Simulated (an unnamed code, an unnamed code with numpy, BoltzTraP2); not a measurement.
# Band extrema and thermoelectric coefficients of Ca2AsI, part 4 of 4

Wanted: the gap, valleys, effective masses and constant-relaxation-time transport of Ca2AsI.

unnamed code; DFT LDA, scalar-relativistic, plane waves, PAW.

So far, gap on the ground-state mesh (eV): step 2 (a first look on a coarse mesh) 1.46; step 3 (relaxation) 1.25; step 5 (tighter thresholds) 1.25; step 7 (curvature at the band edges) 1.25. Also hole density-of-states mass at 300 K (m_e): step 8 (transport from the interpolated bands) 1.93.

**9. The same bands in BoltzTraP2**

A public code on the same bands checks the own sums.

This step: DFT LDA, scalar-relativistic, plane waves, PAW; rigid bands, constant relaxation time (BoltzTraP2 26.3.1).

The run is started by

```console
$ btp2 -vv -n 2 interpolate -m 8 -e -0.1 -E 0.1 boltztrap.boltztrap
$ btp2 -vv -n 2 integrate interpolation.bt2 250:800:250
```

Numbers of over 12 decimals in the logs are rounded to 6 here.

Output:

```text
[... loader messages cut ...]
INFO    │ successfully loaded a VASP calculation
INFO    │ Fermi energy: 0.304719
INFO    │ Number of independent second-order linear response tensors: 2
INFO    │ Nvalence (before BANDANA) = 52.0
INFO    │ BANDANA output
INFO    │ 23 0.201932 0.262499 True
INFO    │ 24 0.230771 0.282358 True
INFO    │ 25 0.254924 0.282358 True
INFO    │ 26 0.327080 0.390618 True
INFO    │ 27 0.373046 0.410353 True
INFO    │ 28 0.386657 0.423168 True
INFO    │ 29 0.390629 0.443317 True
INFO    │ Nvalence (after BANDANA chops off low and high lying bands) = 6.0
INFO    │ there are 580 irreducible k points in the input
INFO    │ 4640 irreducible k points have been requested
INFO    │ 12 unique rotations
INFO    │ 55680 total k points in the sphere
INFO    │ 4849 irreducible k points have been generated
INFO    │ the interpolation took 1.5 s
INFO    │ about to save the results to <dir>
INFO    │ saving the results took 0.215 s
INFO    │ successfully loaded a BT2 calculation
INFO    │ Fermi energy: 0.304719
INFO    │ sucessfully loaded interpolation.bt2
INFO    │ rebuilding the bands took 1.55 s
INFO    │ computing the DOS took 0.902 s
INFO    │ smoothing the DOS took 0.000528 s
INFO    │ Temperatures: [250. 500. 750.]
INFO    │ Fermi level from DFT: 0.304719
INFO    │ Refined Fermi level: 0.304738
INFO    │ Intrinsic chemical potential for each T: [0.30473848 0.30473848 0.30473848]
INFO    │ Chemical potentials: [0.22391127 0.22430651 0.22470175 0.225097   0.22549224 0.22588748
INFO    │  ...
INFO    │ computing the FD moments took 0.152 s
INFO    │ trace output file: interpolation.trace
INFO    │ conductivity/seebeck output file: interpolation.condtens
INFO    │ Hall coefficient output file: interpolation.halltens
INFO    │ JSON output file: interpolation.btj
```

The job ended after 7.7 s (2 threads of Intel Xeon Platinum 8375C at 2.90GHz (Ice Lake), shared host; peak memory 1.2 GiB).

Resolved: 1.6 or more steps of the interpolation mesh to the thermal or Fermi wavevector, and some 400 points in the thermal shell; interpolated between the rows of .condtens and .halltens to the stated doping; y agrees with x. Transport, by row:

```
T (K)  doping (cm^-3, + holes)  mu - E_VBM (eV)  S x (uV/K)  S z (uV/K)  sigma/tau x (1/(Ω m s))  sigma/tau z (1/(Ω m s))  kappa_e/tau x (W/(m K s))  kappa_e/tau z (W/(m K s))  R_H xyz, B along z (cm³/C)  resolved by the mesh
  250                 -1.00e21            1.537         -27       -25.9                  5.92e19                  5.25e19                    3.54e14                    3.15e14                    -0.00539                   yes
  250                 -3.00e20            1.367       -57.9       -58.2                  1.99e19                  1.79e19                    1.15e14                    1.02e14                      -0.018                   yes
  250                 -1.00e20            1.286      -108.2      -107.3                  7.02e18                  6.29e18                    3.70e13                    3.35e13                     -0.0535                   yes
  250                 -3.00e19            1.236      -188.6      -189.2                  2.17e18                  1.95e18                    1.06e13                    9.39e12                      -0.178                   yes
  250                 -1.00e19            1.205      -275.1      -276.2                  7.34e17                  6.56e17                    3.45e12                    3.06e12                      -0.529                   yes
  250                 -1.00e18            1.153      -469.6      -470.5                  7.40e16                  6.61e16                    3.40e11                    3.04e11                       -5.25                   yes
  250                  1.00e18           0.0842       551.6       540.9                  2.37e16                  1.84e16                    1.17e11                    7.75e10                        15.2                   yes
  250                  1.00e19           0.0333       355.7       344.4                  2.36e17                  1.83e17                    1.17e12                    7.74e11                        1.51                   yes
  250                  3.00e19           0.0068       266.1       253.8                  6.98e17                  5.37e17                    3.50e12                    2.31e12                       0.503                   yes
  250                  1.00e20          -0.0283         176       162.1                  2.26e18                  1.69e18                    1.17e13                    7.48e12                        0.15                   yes
  250                  3.00e20          -0.0733       109.9        90.9                  6.33e18                  4.37e18                    3.50e13                    2.03e13                      0.0492                   yes
  250                  1.00e21          -0.1486        67.1        29.3                  1.76e19                  9.32e18                    1.11e14                    4.24e13                      0.0141                   yes
  500                 -1.00e21            1.532       -53.7       -52.6                  5.85e19                  5.18e19                    6.72e14                    5.93e14                     -0.0054                   yes
  500                 -3.00e20            1.356      -107.6      -107.2                  1.95e19                  1.75e19                    2.05e14                    1.83e14                      -0.018                   yes
  500                 -1.00e20            1.265      -179.6      -179.4                  6.79e18                  6.08e18                    6.63e13                    5.93e13                     -0.0538                   yes
  500                 -3.00e19            1.196      -273.6      -273.5                  2.08e18                  1.86e18                    1.94e13                    1.74e13                      -0.179                   yes
  500                 -1.00e19            1.143      -365.2      -365.2                  6.96e17                  6.24e17                    6.43e12                    5.74e12                      -0.536                   yes
  500                 -1.00e18            1.042      -562.2      -562.3                  6.99e16                  6.26e16                    6.39e11                    5.70e11                       -5.35                   yes
  500                  1.00e18           0.2219       673.1       626.8                  2.03e16                  1.29e16                    2.32e11                    7.20e10                        14.7                   yes
  500                  1.00e19            0.122       475.6       428.8                  2.02e17                  1.29e17                    2.33e12                    7.19e11                        1.47                   yes
  500                  3.00e19           0.0733       382.8       335.1                  6.03e17                  3.80e17                    6.98e12                    2.13e12                       0.487                   yes
  500                  1.00e20           0.0166       285.3       234.5                  1.97e18                  1.21e18                    2.32e13                    6.79e12                       0.145                   yes
  500                  3.00e20          -0.0428       206.3       146.9                  5.65e18                  3.18e18                    6.92e13                    1.80e13                      0.0471                   yes
  500                  1.00e21           -0.126       143.8        56.6                  1.69e19                  7.02e18                    2.18e14                    4.06e13                      0.0127                   yes
  750                 -1.00e21            1.522       -79.1       -77.1                  5.74e19                  5.08e19                    9.42e14                    8.17e14                    -0.00541                   yes
  750                 -3.00e20            1.337      -147.3      -146.3                  1.90e19                  1.69e19                    2.83e14                    2.49e14                      -0.018                   yes
  750                 -1.00e20             1.23      -228.1      -227.4                  6.54e18                  5.86e18                    9.26e13                    8.18e13                      -0.054                   yes
  750                 -3.00e19            1.139      -326.3      -325.7                  1.99e18                  1.78e18                    2.75e13                    2.43e13                       -0.18                   yes
  750                 -1.00e19            1.064      -419.3      -418.7                  6.67e17                  5.97e17                    9.12e12                    8.06e12                      -0.539                   yes
  750                 -1.00e18           0.9131      -616.7      -616.3                  6.68e16                  5.98e16                    9.21e11                    8.11e11                       -5.39                   yes
  750                  1.00e18           0.3864       756.9       670.5                  1.80e16                  8.45e15                    3.69e11                    1.06e11                        12.7                   yes
  750                  1.00e19           0.2372       561.1       476.2                  1.80e17                  8.39e16                    3.10e12                    5.77e11                        1.28                   yes
  750                  3.00e19           0.1654       467.5         382                  5.38e17                  2.49e17                    9.27e12                    1.71e12                       0.423                   yes
  750                  1.00e20           0.0848         367       279.4                  1.78e18                  7.99e17                    3.06e13                    5.58e12                       0.125                   yes
  750                  3.00e20           0.0063       280.9       187.8                  5.21e18                  2.16e18                    8.92e13                    1.59e13                      0.0401                   yes
  750                  1.00e21          -0.0933       199.8        92.1                  1.64e19                  5.16e18                    2.70e14                    4.65e13                      0.0104                   yes
```

**10. Transport again, with the gap or the interpolation changed**

Another number of star functions tests whether the interpolation has settled.

This step: DFT LDA, scalar-relativistic, plane waves, PAW (unnamed code with numpy post-processing).

Mean of the diagonal. Seebeck coefficient against n-type doping:

```
n-type doping (cm^-3)  300 K (μV/K)  600 K (μV/K)  900 K (μV/K)
               1.0e17          -694          -785          -643
               1.0e18          -495          -587          -636
               3.0e18          -401          -493          -546
               1.0e19          -300          -390          -444
               3.0e19          -211          -297          -350
               1.0e20          -125          -201          -251
               3.0e20         -68.3          -124          -167
               1.0e21         -32.3         -63.7         -92.2
```

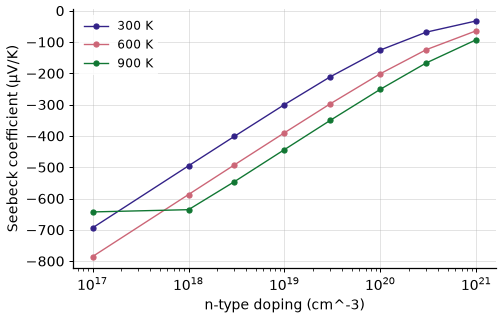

Seebeck coefficient against n-type doping.

Mean of the diagonal. The Seebeck coefficient by p-type doping:

```
p-type doping (cm^-3)  300 K (μV/K)  600 K (μV/K)  900 K (μV/K)
               1.0e17           774           887          -284
               1.0e18           575           690           648
               3.0e18           481           595           654
               1.0e19           378           492           563
               3.0e19           287           399           470
               1.0e20           193           299           368
               3.0e20           121           214           278
               1.0e21          67.1           136           187
```

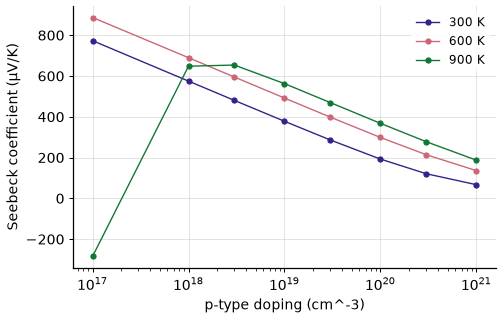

Seebeck coefficient against p-type doping.

The hot, lightly doped rows show conduction by both carriers. Its onset is set by the gap, which a semilocal level does not get right.

Settings: bands on 18×18×18 points, 673 star functions (1 a point), sums on 72×72×72; no shift of the gap.

For p-type 1e18 cm⁻³ at 900 K the Seebeck coefficient goes from 648 to 648 µV/K.

**11. A request that does not fit**

In this try the input is made faulty on purpose, to show what that does.

An input tried on the way.

This step: DFT LDA, scalar-relativistic, plane waves, PAW (unnamed code).

Contents of input.yaml:

```yaml
crystal:
  lattice:
    - [2.1338172981, 1.2319601529, 7.2043550867]
    - [-2.1338172981, 1.2319601529, 7.2043550867]
    - [0.0, -2.4639198214, 7.2043551695]
  atoms:
    - { symbol: Ca, position: [0.2326414727, 0.2326414727, 0.2326414727] }
    - { symbol: Ca, position: [0.7673585273, 0.7673585273, 0.7673585273] }
    - { symbol: As, position: [0.5, 0.5, 0.5] }
    - { symbol: I, position: [1.0, 0.0, 0.0] }
kpoints:
  mp_grid: { grid: [10, 10, 10] }
hamiltonian:
  xc: lda
scf:
  occupations: { method: fixed }
output:
  forces: true
  stress: true
  eigenvalues: true
phonons:
  method: dfpt
  electron_phonon_deformation_potentials: {}
```

The run is started by

```console
$ dft run input.yaml --threads 2 --pin off --max-ram 5120MiB --backend cpu --events-out ev --progress --plain --runs-dir out
```

Output:

```text
Error: YAML parse error: error: line 23 column 43: missing field `window_half_width`
  --> <input>:23:43
   |
21 | phonons:
22 |   method: dfpt
23 |   electron_phonon_deformation_potentials: {}
   |                                           ^ missing field `window_half_width`
```

Wall time 0.02 s (2 threads); peak memory 0.031 GiB.

The program refused the input before any cycle.

The program's message: “Error: YAML parse error: error: line 23 column 43: missing field `window_half_width`
  --> <input>:23:43
   |
21 | phonons:
22 |   method: dfpt
23 |   electron_phonon_deformation_potentials: {}
   | …”

The fault put into the input: the export lacks its energy window, which has no default.

**12. Summary of results**

| Item | Value |
| --- | --- |
| gap | 1.217 eV, indirect |
| valence-band maximum | Γ |
| conduction-band minimum | F |
| electron masses (mₑ) | 0.268, 0.293, 1.48 |
| electron valleys | 3 |
| hole masses along [100], from the top branch down (mₑ) | 1.78, 0.227 |
| hole masses along [001], from the top branch down (mₑ) | 1.2, 1.2 |
| Seebeck coefficient at 300 K, n-type 1e19 cm⁻³ (x, y, z) | -300, -300, -300 µV/K |
| Seebeck coefficient at 300 K, p-type 1e19 cm⁻³ (x, y, z) | 383, 383, 368 µV/K |

In words: Ca2AsI has an indirect gap of 1.22 eV at this level, from Γ to F, with conductivity masses of 0.38 mₑ (from the curvature) for electrons and 1.3 mₑ (thermal average) for holes. The conduction valley is strongly anisotropic: its heaviest mass is 5.5 times its lightest. The valence top is 2-fold degenerate, so holes have several branches whose masses depend on direction. At 1e20 cm⁻³ and 300 K the power factor over τ is larger for electrons, by a factor of 1.4; equal relaxation times are assumed, which favours heavy bands. At low doping and high temperature, carriers excited across this gap cut the Seebeck coefficient and raise the Lorenz number. Between 1e17 and 1e18 cm⁻³ the Seebeck coefficient of holes falls by 198 µV/K, the (k/e) ln 10 = 198 µV/K a decade of a non-degenerate gas. The Lorenz number goes from 1.85 there (1.86 for one parabolic band at constant τ) to 2.36 at 1e21 cm⁻³, near the degenerate limit of 2.44, in 1e-8 V²/K². Semilocal functionals usually give gaps that are too small, and light masses that are too light along with them. Spin–orbit coupling is left out, which can shift and split bands of the heavier elements.

[Launcher and loader lines and one remark on files are left out of these logs.]

[Logs are printed without paths, hosts, clocks, repeated set-up lines and the standing remarks that a program may print on its own settings, such as how far it seeks lower states.]

[Hosts, paths, dates, database ids (printed as entryN), source tags and the programs' standing remarks are cut or masked in the printed files.]
